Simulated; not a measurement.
# Cost against accuracy in the optics of HgS (Cinnabar), part 2 of 2

Settings are changed, step by step, from a base run on HgS (Cinnabar).

DFT, PBE, plane-wave PAW, default files, scalar-relativistic, independent-particle optical response without local fields.

So far, electronic dielectric constant ε∞, mean over x, y and z (by symmetry where fewer were run): step 2 (spectrum) 9.21.

In doubt: masses and optical values from hybrid runs of this build are listed as unsure, which bears on optical spectra.

**6. Spin-orbit coupling**

Spin-orbit coupling splits p, d and f bands, most on heavy atoms, and doubles the states to solve for.

This step: DFT, PBE, plane-wave PAW, default files, with spin-orbit coupling, independent-particle optical response without local fields.

The input, input.yaml:

```yaml
crystal:
  lattice:
    - [4.145, 0.0, 0.0]
    - [-2.0725, 3.5896752987, 0.0]
    - [0.0, 0.0, 9.496]
  atoms:
    - { symbol: Hg, position: [0.2802, 0.2802, 0.0] }
    - { symbol: Hg, position: [0.0, 0.7198, 0.3333333333] }
    - { symbol: Hg, position: [0.7198, 0.0, 0.6666666667] }
    - { symbol: S, position: [0.5111, 0.5111, 0.5] }
    - { symbol: S, position: [0.0, 0.4889, 0.8333333333] }
    - { symbol: S, position: [0.4889, 0.0, 0.1666666667] }
kpoints:
  mp_grid: { grid: [6, 6, 3] }
scf:
  occupations: { method: fixed }
hamiltonian:
  xc: pbe
  pseudopotentials: { kind: paw_fr }
magnetization:
  noncollinear: true
  spin_orbit: true
output:
  optics:
    e_range: [0, 20]
    de: 0.05
    sigma: 0.1
    nscf_kmesh: { grid: [6, 6, 3] }
    bands: { spectra_wanted_up_to: 20 }
```

The run is started by

```
dft run input.yaml --threads 4 --pin off --max-ram 8192MiB --backend cpu --events-out ev --progress --plain --runs-dir out
```

Numbers of over 12 decimals in the logs are rounded to 6 here.

Log:

```text
Engine: dft, x86_64-unknown-linux-gnu
Pseudopotentials: kind: paw_fr
Pseudopotential: Hg, paw_fr, valence charge 20, recommended cutoff 420 eV (normal), Hg.paw#standard-fr
Pseudopotential: S, paw_fr, valence charge 6, recommended cutoff 420 eV (normal), S.paw#standard-fr
Functional definition: PBE
  parameter kappa = 0.804
  parameter beta = 0.066725
  exchange = pbe_x(kappa = kappa, mu = beta*pi^2/3)
  correlation = pbe_c(beta = beta)
non-collinear run that drives no moment, with spin-orbit: no starting moment large enough to seed its density (crystal.atoms[].spin), no starting occupations that ask for one, no magnetisation constraint and no magnetic field, so the semilocal B_xc is pinned to zero
Crystal: 6 atoms, lattice volume = 141.293 Å³
Basis set: ecut = 420 eV, 2683 PW (Γ)
Bands: 94, of which v1, the nominal top of the filled ones, is band 78 counted from 1 (77 counted from 0)
Symmetry: 6 space group operations + 6 with time reversal
Magnetic group: BNS 154.42 (UNI 1272), of the structure as read, at distance tolerance 5.2e-5 Å
k-points: 17 of 108 (time reversal used)
Projection manifold: j_resolved (fully-relativistic pseudo-atomic orbitals)
Non-local potential: Hg, projectors of the file, l = 0: 3, l = 1: 4, l = 2: 4, l = 3: 2
Non-local potential: S, projectors of the file, l = 0: 2, l = 1: 4, l = 2: 4
PAW form: soft (Blöchl's): semilocal exchange-correlation on the pseudo side does not see the compensation charge
PAW one-centre angular grid: Hg, 590 points (default); XC on 64 Gauss nodes
PAW one-centre angular grid: S, 110 points (default); XC on 64 Gauss nodes
Initial density: superposition of atomic densities (chi_scale 0.1, normalization cell, long waves kept (reshape's long-wave potential 0.00 eV rms))
Initial wavefunctions: pseudopotential atomic-orbital guess
Functional: x = pbe(κ = 0.804, μ = 0.219515), c = pbe(β = 0.066725)
SCF iter   1: F=—  HF=-44269.466272 eV  |F-HF|=—  |Δ(HF+E_count)|=         —  Δρ=3.03e-2  dr2=1.20e0  dr2_m=0.00e0 (ungated)  ethr=3.10e-3  |M|=0.00e0 ∫|m|=0.00e0 μB  |m|>n=0.0e0 m-floor=0.0e0 τ_xc=0.0e0  β_m=0.30  ⟨swp⟩=5.3  Hψ=6121  notcnv=0  defer=192
preconditioner: auto → Resta (q_TF=auto, 2.471 Å⁻¹)  ε∞=6.1  [insulator: Δε(μ)=1.580 eV  Ē_g=10.207 eV  n_scr=36 (ndim 8)  ℏωp=23.0 eV  f_vac=0.009  ε∞_Penn≈6.1]
spin=Noncollinear: Resta preconditioning applied to the charge; magnetization (m_x, m_y, m_z) channels mix plain (no charge-response kernel on spin).
SCF iter   2: F=—  HF=-44269.311992 eV  |F-HF|=—  |Δ(HF+E_count)|=   1.54e-1  Δρ=2.14e-2  dr2=5.37e-1  dr2_m=0.00e0 (ungated)  ethr=1.54e-3  |M|=0.00e0 ∫|m|=0.00e0 μB  |m|>n=0.0e0 m-floor=0.0e0 τ_xc=0.0e0  β_m=0.60  ⟨swp⟩=1.5  Hψ=1868  notcnv=0  defer=183
SCF iter   3: F=—  HF=-44269.198679 eV  |F-HF|=—  |Δ(HF+E_count)|=   1.13e-1  Δρ=3.90e-3  dr2=1.71e-2  dr2_m=0.00e0 (ungated)  ethr=6.88e-4  |M|=0.00e0 ∫|m|=0.00e0 μB  |m|>n=0.0e0 m-floor=0.0e0 τ_xc=0.0e0  β_m=0.75  ⟨swp⟩=2.6  Hψ=2125  notcnv=0  defer=198
SCF iter   4: F=—  HF=-44269.200005 eV  |F-HF|=—  |Δ(HF+E_count)|=   1.33e-3  Δρ=9.66e-4  dr2=1.09e-3  dr2_m=0.00e0 (ungated)  ethr=2.19e-5  |M|=0.00e0 ∫|m|=0.00e0 μB  |m|>n=0.0e0 m-floor=0.0e0 τ_xc=0.0e0  β_m=0.87  ⟨swp⟩=2.9  Hψ=2589  notcnv=0  defer=204
SCF iter   5: F=—  HF=-44269.200454 eV  |F-HF|=—  |Δ(HF+E_count)|=   4.49e-4  Δρ=2.41e-4  dr2=6.60e-5  dr2_m=0.00e0 (ungated)  ethr=1.40e-6  |M|=0.00e0 ∫|m|=0.00e0 μB  |m|>n=0.0e0 m-floor=0.0e0 τ_xc=0.0e0  β_m=0.85  ⟨swp⟩=2.0  Hψ=2370  notcnv=0  defer=204
SCF iter   6: F=—  HF=-44269.200471 eV  |F-HF|=—  |Δ(HF+E_count)|=   1.68e-5  Δρ=6.65e-5  dr2=8.87e-6  dr2_m=0.00e0 (ungated)  ethr=8.46e-8  |M|=0.00e0 ∫|m|=0.00e0 μB  |m|>n=0.0e0 m-floor=0.0e0 τ_xc=0.0e0  β_m=0.93  ⟨swp⟩=2.0  Hψ=2565  notcnv=0  defer=175
SCF iter   7: F=—  HF=-44269.200483 eV  |F-HF|=—  |Δ(HF+E_count)|=   1.21e-5  Δρ=1.68e-5  dr2=5.73e-7  dr2_m=0.00e0 (ungated)  ethr=1.14e-8  |M|=0.00e0 ∫|m|=0.00e0 μB  |m|>n=0.0e0 m-floor=0.0e0 τ_xc=0.0e0  β_m=0.96  ⟨swp⟩=2.0  Hψ=2338  notcnv=0  defer=154
SCF iter   8: F=—  HF=-44269.200633 eV  |F-HF|=—  |Δ(HF+E_count)|=   1.50e-4  Δρ=3.67e-6  dr2=1.95e-8  dr2_m=0.00e0 (ungated)  ethr=7.34e-10  |M|=0.00e0 ∫|m|=0.00e0 μB  |m|>n=0.0e0 m-floor=0.0e0 τ_xc=0.0e0  β_m=0.98  ⟨swp⟩=2.0  Hψ=2317  notcnv=0  defer=154
SCF iter   9: F=—  HF=-44269.200633 eV  |F-HF|=—  |Δ(HF+E_count)|=   2.49e-8  Δρ=8.20e-7  dr2=8.44e-10  dr2_m=0.00e0 (ungated)  ethr=2.50e-11  |M|=0.00e0 ∫|m|=0.00e0 μB  |m|>n=0.0e0 m-floor=0.0e0 τ_xc=0.0e0  β_m=0.99  ⟨swp⟩=2.0  Hψ=2362  notcnv=0  defer=154
SCF iter  10: F=—  HF=-44269.200633 eV  |F-HF|=—  |Δ(HF+E_count)|=  6.69e-10  Δρ=1.14e-7  dr2=1.72e-11  dr2_m=0.00e0 (ungated)  ethr=1.08e-12  |M|=0.00e0 ∫|m|=0.00e0 μB  |m|>n=0.0e0 m-floor=0.0e0 τ_xc=0.0e0  β_m=1.00  ⟨swp⟩=2.0  Hψ=2362  notcnv=0  defer=154
SCF iter  11: F=-44269.200633 eV  HF=-44269.200633 eV  |F-HF|=2.18e-11  |Δ(HF+E_count)|=    0.00e0  Δρ=2.13e-8  dr2=6.26e-13  dr2_m=0.00e0 (ungated)  ethr=1.00e-12  |M|=0.00e0 ∫|m|=0.00e0 μB  |m|>n=0.0e0 m-floor=0.0e0 τ_xc=0.0e0  ⟨swp⟩=12.2  Hψ=6461  notcnv=0
SCF 1 converged in 11 iterations: F = -44269.200633 eV  dr2 = 6.26e-13
[...]
NSCF: frozen V_eff on 17 k-points
```

The job ended after 14 min (4 threads of Intel Xeon Platinum 8488C (Sapphire Rapids), shared host; peak memory 3.5 GiB).

Reading the cycles: dr2 is the Hartree energy of the density residual (eV), the measure of convergence; HF is the Harris–Foulkes estimate of the energy, which meets the free energy F at convergence.

The run was cut off at the time limit after its SCF cycle had converged; no result of it is taken.

**7. Runs side by side**

Missteps, static runs and runs along another axis are left out of this table.

Times are for 4 threads of Intel Xeon Platinum 8488C (Sapphire Rapids), shared host. The runs compared:

```csv
no.,run,"electronic dielectric constant ε∞, mean over x, y and z (by symmetry where fewer were run)",least direct gap on the mesh (eV),time,memory (GiB)
1,spectrum,9.205,1.448,1.8 min,1.5
2,"base functional on a coarse mesh, 5×5×2 (k not converged)",8.928,1.445,2.6 s,0.61
3,hybrid HSE06 (k not converged),6.591,2.310,5.2 min,1.8
4,functional LDA,9.940,1.320,1.8 min,1.5
```

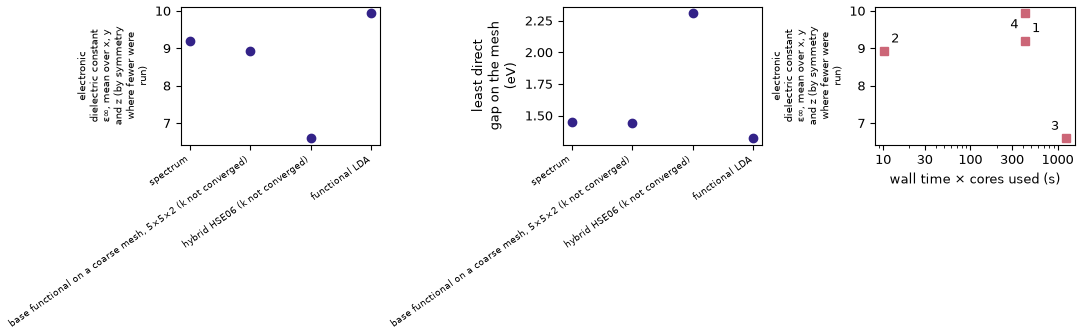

The series as plots; the last panel sets the first result against cost, with the runs numbered as in the table.

**8. Summary of results**

```
electronic dielectric constant ε∞, mean over x, y and z (by symmetry where fewer were run) (independent particles)                                  : 9.21
absorption onset, first axis (α over 10⁴ cm⁻¹, or the direct gap if that lies higher)                                                               : 1.80 eV
main peak of Im epsilon, first axis                                                                                                                 : 3.97 eV
photocurrent from vertical transitions in a film 500 nm thick on a perfect mirror (two passes), AM1.5G, no front reflection, all carriers collected : 20.9 mA/cm²
```

ε∞ moves most in “hybrid HSE06, against base functional on a coarse mesh, 5×5×2” (-26 %) and “functional LDA” (+8 %). The absorption coefficient passes 10⁴ cm⁻¹ at 1.80 eV, inside the visible range. Across the runs of step 7 the electronic dielectric constant ε∞, mean over x, y and z (by symmetry where fewer were run) runs from 6.59 (hybrid HSE06 (k not converged)) to 9.94 (functional LDA), while the wall time spans a factor of 121. Excitons and phonon-assisted transitions are missing, and so are local fields; PBE gaps are as a rule too small, which pulls the onset down and ε∞ up, while the missing spin-orbit coupling works the other way with such heavy atoms. In the base run ε includes the program's bounded estimate of what the bands above those summed add. Spin-orbit coupling is left out of the base run although heavy atoms are present. Besides steps told in other documents, this task had 1 step that ran out of time; those not told in a step above aren't shown.

[Logs are printed without paths, hosts, clocks, repeated set-up lines and the standing remarks that a program may print on its own settings, such as how far it seeks lower states.]

[Hosts, paths, dates, database ids (printed as entryN), source tags and the programs' standing remarks are cut or masked in the printed files.]
